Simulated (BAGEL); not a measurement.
# HF/aug-cc-pVDZ (density fitting with qzvpp-jkfit) run of C2H5F (SMILES CCF)

Aim: the electronic atomisation energy of C2H5F at HF/aug-cc-pVDZ (density fitting with qzvpp-jkfit), from 4 runs. 

The calculation is run with BAGEL 1.2.2.

15 further runs of the same task are left out: 15 set aside as unsound or not needed.

**What was measured.**

NIST CCCBDB quotes, for the gas: dipole moment 1.96 D.

The results are compared with them further down.

## (1) The structure to begin with

C2H5F: 8 atoms, total charge 0, spin state singlet. SMILES: `CCF`. The coordinates come from a PBE0-D4/def2-TZVP relaxation.

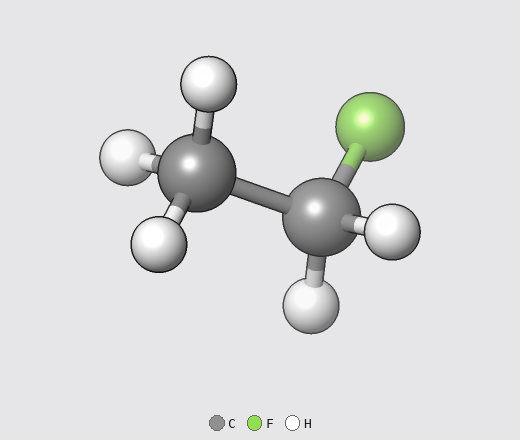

Viewed from a chosen angle; carbon grey, fluorine green, hydrogen white.

## (2) A single-point energy at HF/aug-cc-pVDZ (density fitting with qzvpp-jkfit)

File job.json:

```json
{ "bagel" : [

{
  "title" : "molecule",
  "basis" : "aug-cc-pvdz.json",
  "df_basis" : "qzvpp-jkfit",
  "angstrom" : "true",
  "geometry" : [
    { "atom" : "C", "xyz" : [      -0.431700,       0.566900,      -0.264600 ] },
    { "atom" : "C", "xyz" : [       0.378400,      -0.599100,       0.230500 ] },
    { "atom" : "F", "xyz" : [       1.663300,      -0.186400,       0.546500 ] },
    { "atom" : "H", "xyz" : [      -1.443900,       0.237400,      -0.512600 ] },
    { "atom" : "H", "xyz" : [       0.018600,       0.998500,      -1.160400 ] },
    { "atom" : "H", "xyz" : [      -0.500300,       1.343000,       0.499800 ] },
    { "atom" : "H", "xyz" : [       0.464000,      -1.381500,      -0.529800 ] },
    { "atom" : "H", "xyz" : [      -0.056300,      -1.036000,       1.134800 ] }
  ]
},

{ "title" : "hf" },

{ "title" : "print", "file" : "orbitals.molden", "orbitals" : "true" }

]}
```

The basis set aug-cc-pVDZ is read from a file made from the Basis Set Exchange's data (not shown).

Command:

```bash
$ BAGEL_NUM_THREADS=1 BAGEL job.json > job.out
```

Output:

```text
* using 1 threads per process

  ===============================================================
  ===============================================================

  *** Geometry ***

  { "atom" : "C", "xyz" : [     -0.815795,      1.071286,     -0.500022 ] },
  { "atom" : "C", "xyz" : [      0.715072,     -1.132135,      0.435582 ] },
  { "atom" : "F", "xyz" : [      3.143181,     -0.352245,      1.032735 ] },
[... 4 lines of this table left out ...]
  { "atom" : "H", "xyz" : [     -0.106392,     -1.957756,      2.144461 ] },

  Number of auxiliary basis functions:      317

  Since a DF basis is specified, we compute 2- and 3-index integrals:
    o Being stored without compression. Storage requirement is 0.033 GB

  Number of basis functions:      114
  Number of electrons      :       26

    * METHOD: MOLECULE                             0.13

  *** RHF ***

  === Nuclear Repulsion ===
    79.4159691191

      * DIIS with orbital gradients will be used.

  === RHF iteration (aug-cc-pvdz.json) ===
      0       -177.86354750          0.01802790           0.05
      1       -178.04781353          0.00994538           0.05
      2       -178.10134762          0.00172741           0.05
[... 9 lines of this table left out ...]
     12       -178.10362695          0.00000001           0.03
    * SCF iteration converged.

    * Permanent dipole moment:
           (    0.789593,     0.172081,     0.211089) a.u.

    * METHOD: HF                                   0.74

    * METHOD: PRINT                                0.01

  ===============================================================
```

Run time: 1.3 s. Hardware: 1 thread of Intel Xeon 6975P-C (Granite Rapids), shared host; peak memory 0.1 GiB.

## (3) The C atom

File input.json:

```json
{ "bagel" : [

{
  "title" : "molecule",
  "basis" : "aug-cc-pvdz.json",
  "df_basis" : "qzvpp-jkfit",
  "angstrom" : true,
  "geometry" : [
    { "atom" : "C", "xyz" : [    0.000000,    0.000000,    0.000000 ] }
  ]
},
{
  "title" : "uhf",
  "nopen" : 2
},
{
  "title" : "print",
  "file" : "orbitals.molden",
  "orbitals" : true
}

]}
```

The basis set aug-cc-pVDZ is read from a file made from the Basis Set Exchange's data (not shown).

Run the same way, it converges to -37.68776 Eh (log not shown).

## (4) The F atom at the same level

File hf.json:

```json
{ "bagel" : [

{
  "title" : "molecule",
  "basis" : "aug-cc-pvdz.json",
  "df_basis" : "qzvpp-jkfit",
  "angstrom" : true,
  "geometry" : [
    { "atom" : "F", "xyz" : [       0.000000,       0.000000,       0.000000 ] }
  ]
},

{
  "title" : "uhf",
  "nopen" : 1
},

{
  "title" : "print",
  "file" : "orbitals.molden",
  "orbitals" : true
}

]}
```

The basis set aug-cc-pVDZ is read from a file made from the Basis Set Exchange's data (not shown).

Run the same way, it converges to -99.38108 Eh (log not shown).

## (5) The H atom at the same level

Changes to hf.json since step 4:

```diff
@@ -8,6 +8,5 @@
   "geometry" : [
-    { "atom" : "F", "xyz" : [       0.000000,       0.000000,       0.000000 ] }
+    { "atom" : "H", "xyz" : [    0.000000,    0.000000,    0.000000 ] }
   ]
 },
-
 {
@@ -16,3 +15,2 @@
 },
-
 {
```

The basis set aug-cc-pVDZ is read from a file made from the Basis Set Exchange's data (not shown).

Run the same way, it converges to -0.49933 Eh (log not shown).

## (6) What came out

Level: HF/aug-cc-pVDZ (density fitting with qzvpp-jkfit).

```
                     quantity          value
       molecule: total energy  -178.10363 Eh
      molecule: dipole moment         2.12 D
        molecule: HOMO energy      -13.44 eV
        molecule: LUMO energy        0.97 eV
      molecule: HOMO–LUMO gap       14.41 eV
         C atom: total energy   -37.68776 Eh
        C atom: dipole moment         0.00 D
                 C atom: ⟨S²⟩          2.010
         F atom: total energy   -99.38108 Eh
        F atom: dipole moment         0.00 D
                 F atom: ⟨S²⟩          0.754
         H atom: total energy    -0.49933 Eh
        H atom: dipole moment         0.00 D
                 H atom: ⟨S²⟩          0.750
electronic atomisation energy      23.139 eV
```

What this shows: Taking the molecule apart into free atoms costs 23.14 eV (2233 kJ/mol), before zero-point energy and without spin-orbit coupling. Hartree–Fock lacks the correlation of the bonding pairs, which as a rule makes this value much too low; in minimal bases other errors can mask that. At HF/aug-cc-pVDZ: The measured dipole moment is 1.96 D (NIST CCCBDB); the computed value is 0.16 D (8 %) too high.
